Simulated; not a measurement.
# Relaxation around Co on the Al site in AlN

Co on the Al site in AlN, a crystal with space group P6₃mc: charge state +1, in a supercell of 72 atoms whose total spin moment was set to 3 μB. The atoms were relaxed with r²SCAN.

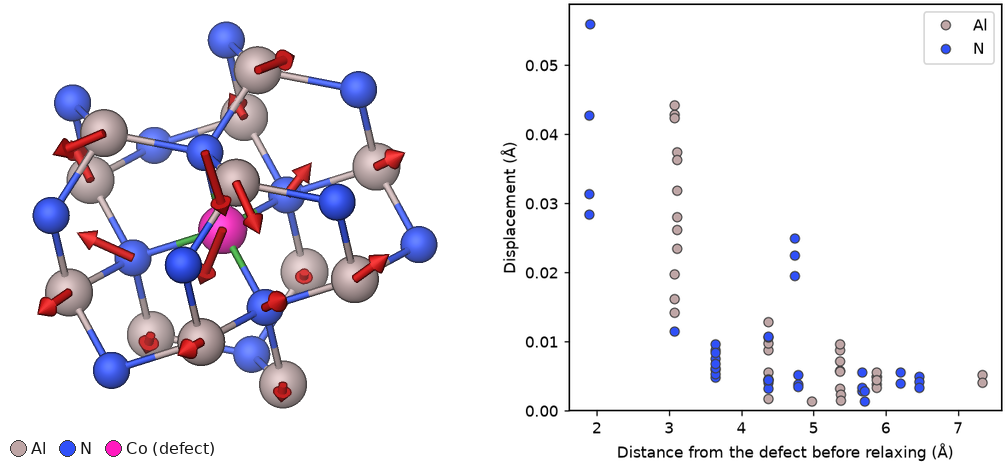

Left: the surroundings of the defect before relaxing, with arrows 27 times as long as the displacements. Right: how far each other atom moves.

The nearest neighbours of the Co atom are four N. Their distance from it stays at 1.89 Å. The largest displacement of another atom is 0.06 Å; beyond 4.7 Å, half the shortest distance between a defect and its periodic image, no atom moves by more than 0.03 Å.

Measured cost: 3.8 min on 4 threads of Arm Neoverse V2, shared host (relaxation of atoms, r2SCAN, spin-polarised, Al35CoN36, 72 atoms, charge +1, k-mesh 1×1×1, cutoff 500 eV).
